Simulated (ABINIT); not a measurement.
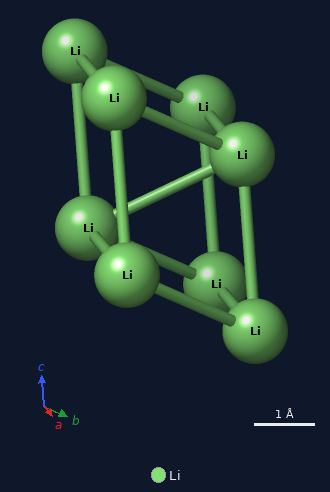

Fig. 1: The input geometry (ball-and-stick view of the cell of the calculation, seen slightly off an axis). An atom can appear more than once, as a periodic image. Near neighbours in the periodic cell (some may lie outside the picture): Li has 8 Li at 2.98 Å.

Positron calculation, with input and output: Li (part 1 of 2)

The run: positron calculation of Li (Im-3m, 1 atom in the cell). Method and program: Kohn-Sham DFT of a periodic cell, PBEsol, JTH PAW PBE v2.0, no spin polarisation (ABINIT 10.8.3).

The structure derives from an entry of the Crystallography Open Database.

### The input
```
ndtset 2

pp_dirpath "./"
pseudos "Li.GGA_PBE-JTH.xml"

acell 3*1.0 Angstrom
rprim
    -1.7199714800     1.7199714800     1.7199714800
     1.7199714800    -1.7199714800     1.7199714800
     1.7199714800     1.7199714800    -1.7199714800
ntypat 1
znucl 3
natom 1
typat 1
chkprim 0
chksymtnons 0
tolsym 1.0e-6
xred
            0.0            0.0            0.0

ecut 15.0
pawecutdg 30.0
ecutsm 0.5

ixc -116133

nstep 80

iomode 3
prteig 0
prtebands 0
prtwf 0

kptopt1 1
ngkpt1 8 8 8
nshiftk1 1
shiftk1 0.0 0.0 0.0
nband1 6
occopt1 3
tsmear1 0.136 eV
tolvrs1 1.0e-10
prtden1 1

positron2 1
ixcpositron2 3
getden2 1
kptopt2 0
nkpt2 1
kpt2 0.0 0.0 0.0
nband2 1
occopt2 2
occ2 1.0
posocc2 1.0
toldfe2 1.0e-7
nline2 10
nnsclo2 2
optforces2 0
optstress2 0
prtden2 0
```

Launch command:
```bash
abinit run.abi > log 2>&1
```

### Output
```
.Version 10.8.3 of ABINIT
 DATASET    1 : space group Im -3 m (#229); Bravais cI (body-center cubic)
================================================================================
 Values of the parameters that define the memory need for DATASET  1.
     intxc =       0    ionmov =       0      iscf =      17    lmnmax =       9
     lnmax =       5     mgfft =      20  mpssoang =       2    mqgrid =    3001
     natom =       1  nloc_mem =       2    nspden =       1   nspinor =       1
    nsppol =       1      nsym =      48    n1xccc =       1    ntypat =       1
    occopt =       3   xclevel =       2
       mpw =         390          nfft =        8000          nkpt =          29
 PAW method is used; the additional fine FFT grid is defined by:
   mgfftf=        30    nfftf =     27000
================================================================================
================================================================================

 DATASET    2 : space group Im -3 m (#229); Bravais cI (body-center cubic)
================================================================================
 Values of the parameters that define the memory need for DATASET  2.
     intxc =       0    ionmov =       0      iscf =      17    lmnmax =       9
     lnmax =       5     mgfft =      20  mpssoang =       2    mqgrid =    3001
     natom =       1  nloc_mem =       2    nspden =       1   nspinor =       1
    nsppol =       1      nsym =      48    n1xccc =       1    ntypat =       1
    occopt =       2   xclevel =       2
       mpw =         191          nfft =        8000          nkpt =           1
 PAW method is used; the additional fine FFT grid is defined by:
   mgfftf=        30    nfftf =     27000
================================================================================
================================================================================

--------------------------------------------------------------------------------
------------- Echo of variables that govern the present computation ------------
--------------------------------------------------------------------------------
 -outvars: echo values of preprocessed input variables --------
            acell      1.8897261259E+00  1.8897261259E+00  1.8897261259E+00 Bohr
              amu      6.94100000E+00
          chkprim           0
      chksymtnons           0
             ecut      1.50000000E+01 Hartree
           ecutsm      5.00000000E-01 Hartree
           getden1          0
           getden2          1
              ixc     -116133
      ixcpositron1          1
      ixcpositron2          3
           jdtset        1    2
           kptopt1          1
           kptopt2          0
         kptrlatt        8    0    0      0    8    0      0    0    8
          kptrlen1     4.50371321E+01
          kptrlen2     3.00000000E+01
            natom           1
            nband1          6
            nband2          1
           ndtset           2
            ngfft          20      20      20
          ngfftdg          30      30      30
             nkpt1         29
             nkpt2          1
            nline1          4
            nline2         10
           nnsclo1          0
           nnsclo2          2
            nstep          80
             nsym          48
           ntypat           1
           occopt1          3
           occopt2          2
        optforces1          2
        optforces2          0
        optstress1          1
        optstress2          0
        pawecutdg      3.00000000E+01 Hartree
         positron1          0
         positron2          1
           prtden1          1
           prtden2          0
        prtebands           0
           prteig           0
            prtwf           0
            rprim     -1.7199714800E+00  1.7199714800E+00  1.7199714800E+00
                       1.7199714800E+00 -1.7199714800E+00  1.7199714800E+00
                       1.7199714800E+00  1.7199714800E+00 -1.7199714800E+00
           shiftk1     0.00000000E+00  0.00000000E+00  0.00000000E+00
           shiftk2     5.00000000E-01  5.00000000E-01  5.00000000E-01
          spgroup         229
           toldfe1     0.00000000E+00 Hartree
           toldfe2     1.00000000E-07 Hartree
           tolsym      1.00000000E-06
           tolvrs1     1.00000000E-10
           tolvrs2     0.00000000E+00
           tsmear1     4.99790782E-03 Hartree
           tsmear2     1.00000000E-02 Hartree
            typat      1
           useylm           1
            znucl        3.00000

================================================================================

 chkinp: Checking input parameters for consistency, jdtset=   1.

 chkinp: Checking input parameters for consistency, jdtset=   2.

================================================================================
== DATASET  1 ==================================================================

--- !DatasetInfo
iteration_state: {dtset: 1, }
dimensions: {natom: 1, nkpt: 29, mband: 6, nsppol: 1, nspinor: 1, nspden: 1, mpw: 390, }
cutoff_energies: {ecut:  15.0, pawecutdg:  30.0, }
electrons: {nelect:   3.00000000E+00, charge:   0.00000000E+00, occopt:   3.00000000E+00, tsmear:   4.99790782E-03, }
meta: {optdriver: 0, ionmov: 0, optcell: 0, iscf: 17, paral_kgb: 0, }
...

 Real(R)+Recip(G) space primitive vectors, cartesian coordinates (Bohr,Bohr^-1):
 R(1)= -3.2502750  3.2502750  3.2502750  G(1)=  0.0000000  0.1538331  0.1538331
 R(2)=  3.2502750 -3.2502750  3.2502750  G(2)=  0.1538331  0.0000000  0.1538331
 R(3)=  3.2502750  3.2502750 -3.2502750  G(3)=  0.1538331  0.1538331  0.0000000
 Unit cell volume ucvol=  1.3734736E+02 bohr^3
 Angles (23,13,12)=  1.09471221E+02  1.09471221E+02  1.09471221E+02 degrees

 Coarse grid specifications (used for wave-functions):

 getcut: wavevector=  0.0000  0.0000  0.0000  ngfft=  20  20  20
         ecut(hartree)=     15.000   => boxcut(ratio)=   2.04278

 Fine grid specifications (used for densities):

 getcut: wavevector=  0.0000  0.0000  0.0000  ngfft=  30  30  30
         ecut(hartree)=     30.000   => boxcut(ratio)=   2.16130

--- Pseudopotential description ------------------------------------------------
- pspini: atom type   1  psp file is ./Li.GGA_PBE-JTH.xml
 Pseudopotential format is: paw10
 basis_size (lnmax)=  5 (lmn_size=  9), orbitals=   0   0   0   1   1
 Spheres core radius: rc_sph= 1.60264751
 Shapefunction is BESSEL type: shapef(r,l)=aa(1,l)*jl(q(1,l)*r)+aa(2,l)*jl(q(2,l)*r)
 Radius for shape functions =  1.30023672
 Compensation charge density is not taken into account in XC energy/potential

   1.71693665E+01                                ecore*ucvol(ha*bohr**3)
--------------------------------------------------------------------------------

================================================================================

--- !BeginCycle
iteration_state: {dtset: 1, }
solver: {iscf: 17, nstep: 80, nline: 4, wfoptalg: 10, }
tolerances: {tolvrs: 1.00E-10, }
...

     iter   Etot(hartree)      deltaE(h)  residm     nres2
 ETOT  1  -7.4659859452412    -7.466E+00 2.469E-01 1.767E-01
 ETOT  2  -7.4590465999643     6.939E-03 7.067E-04 2.437E-02
 ETOT  3  -7.4587408992514     3.057E-04 8.167E-04 1.095E-02
 ETOT  4  -7.4586626249220     7.827E-05 4.751E-04 1.457E-05
 ETOT  5  -7.4586631979535    -5.730E-07 6.995E-04 2.166E-05
 ETOT  6  -7.4586627675552     4.304E-07 1.079E-04 2.887E-08
 ETOT  7  -7.4586627638730     3.682E-09 1.741E-04 5.628E-09
 ETOT  8  -7.4586627627322     1.141E-09 5.251E-05 9.690E-10
 ETOT  9  -7.4586627622967     4.355E-10 3.428E-05 1.696E-11

 At SCF step    9       nres2   =  1.70E-11 < tolvrs=  1.00E-10 =>converged.

 Cartesian components of stress tensor (hartree/bohr^3)
  sigma(1 1)= -6.20693672E-07  sigma(3 2)=  0.00000000E+00
  sigma(2 2)= -6.20693672E-07  sigma(3 1)=  0.00000000E+00
  sigma(3 3)= -6.20693672E-07  sigma(2 1)=  0.00000000E+00

--- !ResultsGS
iteration_state: {dtset: 1, }
comment   : Summary of ground state results
lattice_vectors:
- [ -3.2502750,   3.2502750,   3.2502750, ]
- [  3.2502750,  -3.2502750,   3.2502750, ]
- [  3.2502750,   3.2502750,  -3.2502750, ]
lattice_lengths: [   5.62964,    5.62964,    5.62964, ]
lattice_angles: [109.471, 109.471, 109.471, ] # degrees, (23, 13, 12)
lattice_volume:   1.3734736E+02
convergence: {deltae:  4.355E-10, res2:  1.696E-11, residm:  3.428E-05, diffor: null, }
etotal    :  -7.45866276E+00
entropy   :   0.00000000E+00
fermie    :  -4.71571490E-03
cartesian_stress_tensor: # hartree/bohr^3
- [ -6.20693672E-07,   0.00000000E+00,   0.00000000E+00, ]
- [  0.00000000E+00,  -6.20693672E-07,   0.00000000E+00, ]
- [  0.00000000E+00,   0.00000000E+00,  -6.20693672E-07, ]
pressure_GPa:   1.8261E-02
xred      :
- [  0.0000E+00,   0.0000E+00,   0.0000E+00, Li]
cartesian_forces: # hartree/bohr
- [ -0.00000000E+00,  -0.00000000E+00,  -0.00000000E+00, ]
force_length_stats: {min:   0.00000000E+00, max:   0.00000000E+00, mean:   0.00000000E+00, }
...

 Integrated electronic density in atomic spheres:
 ------------------------------------------------
 Atom  Sphere_radius  Integrated_density
    1        1.60265          2.05091390

================================================================================

 ----iterations are completed or convergence reached----

 Mean square residual over all n,k,spin=   33.913E-08; max=  34.276E-06
 reduced coordinates (array xred) for    1 atoms
       0.000000000000      0.000000000000      0.000000000000
 rms dE/dt=  0.0000E+00; max dE/dt=  0.0000E+00; dE/dt below (all hartree)
    1       0.000000000000      0.000000000000      0.000000000000

 cartesian coordinates (angstrom) at end:
    1      0.00000000000000     0.00000000000000     0.00000000000000

 cartesian forces (hartree/bohr) at end:
    1     -0.00000000000000    -0.00000000000000    -0.00000000000000
 frms,max,avg= 0.0000000E+00 0.0000000E+00   0.000E+00  0.000E+00  0.000E+00 h/b
```
